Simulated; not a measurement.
# C: 8 runs along one coordinate

System: C (C222₁, 4 atoms in the cell).
Method: DFT LDA, scalar-relativistic, plane waves, PAW, PAW set soft_1, no spin polarisation.

The 8 runs differ only in the geometry, by a shift of atoms along one path in a fixed cell. The shift s is measured from run 5: C2 moves along the Cartesian direction (0.00, 0.00, −1.00), and C1, C3 and C4 with it in fixed proportion. The structure derives from an entry of the Crystallography Open Database.

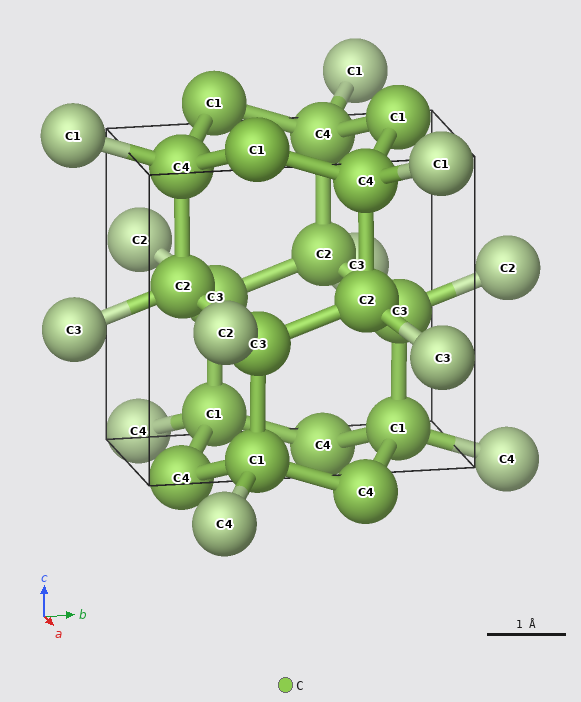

Figure 1. The structure of run 5 (ball-and-stick view of the cell 2 times as large as that of the calculation, set on its symmetry axes, seen slightly off an axis; neighbours outside the cell are drawn fainter; atoms are numbered from 1 in the order of the input).

### Input of run 5
```yaml
crystal:
  lattice:
    - [2.4831064202, 0.0, 0.0]
    - [-1.2415532101, 2.1504332402, 0.0]
    - [0.0, 0.0, 4.1359115932]
  atoms:
    - { symbol: C, position: [0.3188353643, 0.6666666667, 0.0599242148] }
    - { symbol: C, position: [0.6811646357, 0.3333333333, 0.5599242148] }
    - { symbol: C, position: [0.3478313024, 0.6666666667, 0.4400757852] }
    - { symbol: C, position: [0.6521686976, 0.3333333333, 0.9400757852] }
basis:
  ecutwfc: 520.0
kpoints:
  mp_grid: { grid: [12, 12, 6] }
hamiltonian:
  xc: lda
  pseudopotentials: { kind: paw, paw: { folder: soft_1 } }
scf:
  occupations: { method: gaussian, width: 0.05 }
output:
  forces: true
  stress: true
  eigenvalues: true
```

Command:
```bash
dft run input.yaml --threads 1 --pin off --max-ram 2048MiB --backend cpu --events-out ev --progress --plain --runs-dir out
```

Lattice vectors (Å) and fractional positions of run 5:
```
   2.483106    0.000000    0.000000
  -1.241553    2.150433    0.000000
   0.000000    0.000000    4.135912
C   0.318835  0.666667  0.059924
C   0.681165  0.333333  0.559924
C   0.347831  0.666667  0.440076
C   0.652169  0.333333  0.940076
```

Run 3 differs from it as follows:
```diff
-    - { symbol: C, position: [0.3188353643, 0.6666666667, 0.0599242148] }
-    - { symbol: C, position: [0.6811646357, 0.3333333333, 0.5599242148] }
-    - { symbol: C, position: [0.3478313024, 0.6666666667, 0.4400757852] }
-    - { symbol: C, position: [0.6521686976, 0.3333333333, 0.9400757852] }
+    - { symbol: C, position: [0.3188353643, 0.6666666667, 0.0686284628] }
+    - { symbol: C, position: [0.6811646357, 0.3333333333, 0.5686284628] }
+    - { symbol: C, position: [0.3478313024, 0.6666666667, 0.4313715372] }
+    - { symbol: C, position: [0.6521686976, 0.3333333333, 0.9313715372] }
```

### Results, with one run withheld

| run | shift s of C2 (Å) | free energy per atom, from the lowest run given (meV) | pressure (GPa) | gap on the mesh (eV) | force along the path (eV/Å) |
| --- | --- | --- | --- | --- | --- |
| 1 | −0.0600 | 89.05 | 1.97 | 0.88 | 16.500 |
| 2 | −0.0480 | 46.48 | 0.66 | 1.43 | 11.932 |
| 3 | −0.0360 | ? | ? | ? | ? |
| 4 | −0.0240 | 0.25 | −0.32 | 2.50 | 3.675 |
| 5 | 0.0000 | 0.00 | 0.56 | 3.38 | −3.391 |
| 6 | 0.0120 | 14.86 | 1.58 | 3.24 | −6.466 |
| 7 | 0.0360 | 69.91 | 4.53 | 2.66 | −11.671 |
| 8 | 0.0480 | 108.18 | 6.38 | 1.91 | −13.790 |

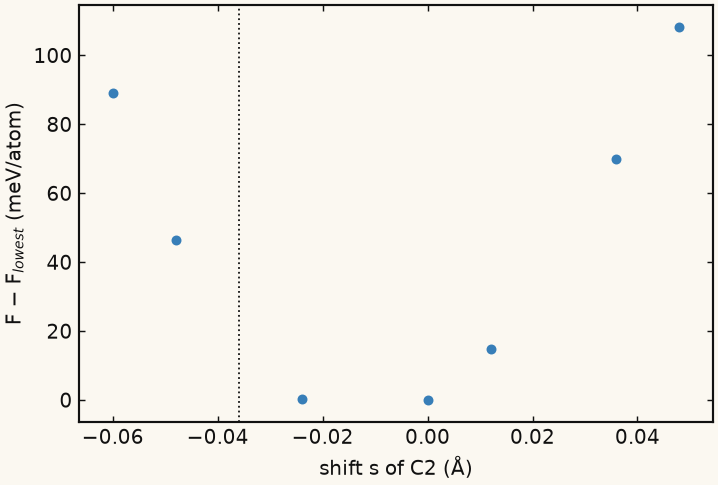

Figure 2. Free energy per atom of the runs given; the dotted line marks run 3.

Fit the runs given and predict run 3.

A cubic polynomial in the coordinate, fitted to the 7 runs given, misses them by at most 0.04 meV per atom. With x = s + 0.0051, it reads F = −3.4079 + 497.48 x + 34901 x² − 88228 x³ (meV per atom). At run 3 it gives 17.15 meV per atom, and the run itself gives 17.17. The slope of the fit gives a force −dF/ds of 7.648 eV/Å along the path (summed over the atoms that move), and the printed forces give 7.656 eV/Å. The fit has its minimum at s = −0.0120 Å. The gap on the mesh lies between 0.88 eV (run 1) and 3.38 eV (run 5); run 3 has 1.97 eV. These are gaps of this functional on this mesh, which can miss the band edges; they aren't the measured gap.

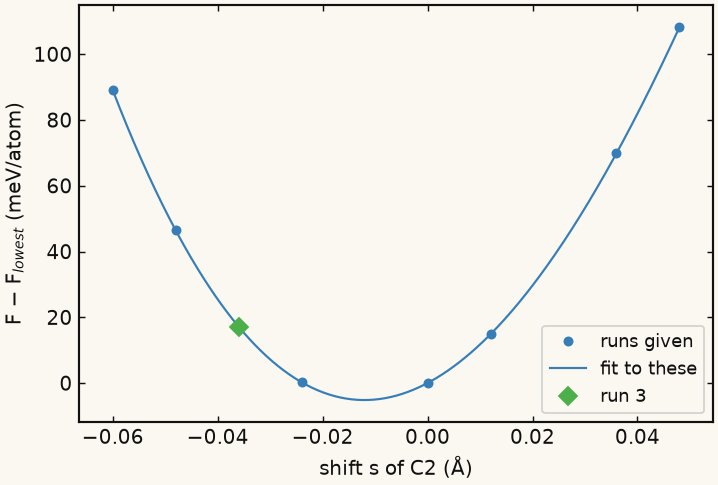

Figure 3. The fit and the withheld run.

### Output, shortened to warnings, some set-up lines, iterations and results (run 3)
```
Warning: [file] the record states the generating functional pbe (its physics header spells it `PBE`), which answers neither for hamiltonian.xc's functional nor for the lda family's — results may be inconsistent (PPs are generated against a specific XC)
Basis set: ecut = 520 eV, 585 PW (Γ)
Symmetry: 4 space group operations
k-points: 172 of 864 (time reversal used)
Initial density: superposition of atomic densities (chi_scale 0.1, normalization cell)
[...]
SCF iter   1: F=—  HF=-973.214994 eV  |F-HF|=—  |Δ(HF+E_count)|=         —  Δρ=1.46e-1  dr2=3.34e0  ethr=3.10e-3  ⟨swp⟩=5.3  Hψ=11169  notcnv=0
SCF iter   2: F=—  HF=-971.921315 eV  |F-HF|=—  |Δ(HF+E_count)|=    1.29e0  Δρ=5.49e-2  dr2=4.16e-1  ethr=3.10e-3  ⟨swp⟩=2.2  Hψ=5451  notcnv=0
SCF iter   3: F=—  HF=-971.768310 eV  |F-HF|=—  |Δ(HF+E_count)|=   1.53e-1  Δρ=5.75e-3  dr2=2.16e-3  ethr=2.60e-3  ⟨swp⟩=2.6  Hψ=4098  notcnv=0
SCF iter   4: F=—  HF=-971.768453 eV  |F-HF|=—  |Δ(HF+E_count)|=   1.43e-4  Δρ=1.15e-4  dr2=6.51e-7  ethr=1.35e-5  ⟨swp⟩=2.0  Hψ=2841  notcnv=0
SCF iter   5: F=—  HF=-971.768457 eV  |F-HF|=—  |Δ(HF+E_count)|=   4.74e-6  Δρ=3.35e-5  dr2=5.76e-8  ethr=6.25e-10  ⟨swp⟩=6.9  Hψ=11374  notcnv=0
SCF iter   6: F=-971.768457 eV  HF=-971.768457 eV  |F-HF|=6.53e-10  |Δ(HF+E_count)|=   7.36e-9  Δρ=3.00e-6  dr2=1.14e-9  ethr=3.60e-10  ⟨swp⟩=2.4  Hψ=6830  notcnv=0
SCF 1 converged in 6 iterations: F = -971.768457 eV  dr2 = 1.14e-9
SCF converged after 6 iterations
Free energy (F): -971.768457 eV
Harris-Foulkes:  -971.768457 eV  (|F-HF|=6.53e-10)
Internal energy: -971.768457 eV  (E = F + TS)
E sigma→0 (E₀):  -971.768457 eV
Fermi energy:    15.301994 eV
--- Per-component energies (eV) ---
  E_band       = 72.332831
  E_kinetic    = 362.642302
  E_local      = -220.965181  (includes V_loc(G=0)·N_el)
  E_nonlocal   = 96.290705
  E_hartree    = 52.243624
  E_xc         = -190.271298
  E_vxc        = -235.660135  (∫ρ·V_xc dr)
  E_paw        = -370.265020  (= ΣΔE_a)
  E_vpaw       = -34.461954  (= ΣTr[D̂ρ^β])
  E_aug_tail   = 0.000004  (compensation charges beyond the density's cutoff)
  E_ewald      = -701.694923
  E_core_change = 0.251330  (= ΣΔE_core)
  E_smearing   = -0.000000  (= −TS)
  E_closure    = 0.000000  (closes the sum)
  Σ components = -971.768457   (vs F -971.768457, Δ=0.00e0)
--- Forces (eV/Å), atoms counted from 1 ---
  atom   1  C      0.43821019     0.00710511    -1.91408760
  atom   2  C     -0.43821019    -0.00710511    -1.91408760
  atom   3  C     -0.43821019     0.00710511     1.91408760
  atom   4  C      0.43821019    -0.00710511     1.91408760
  max |Σ_I F_I| component: 4.44e-16 eV/Å
--- Stress (GPa, compression-positive) ---
       -1.453184      -0.000000       0.000000
       -0.000000      -1.007834      -0.000000
        0.000000      -0.000000       2.195130
  P = ⅓ Tr σ = -0.0886 GPa (-0.886 kbar)
```

Warnings of the run: the PAW datasets were made with another functional.

Run times: 8 timed runs behind this (LDA single point; inputs of 4 atoms) needed 5.5 to 7.8 s of wall time each (median 6.3 s), on one thread of Arm Neoverse V1. The hosts were shared, and the program was a development build.
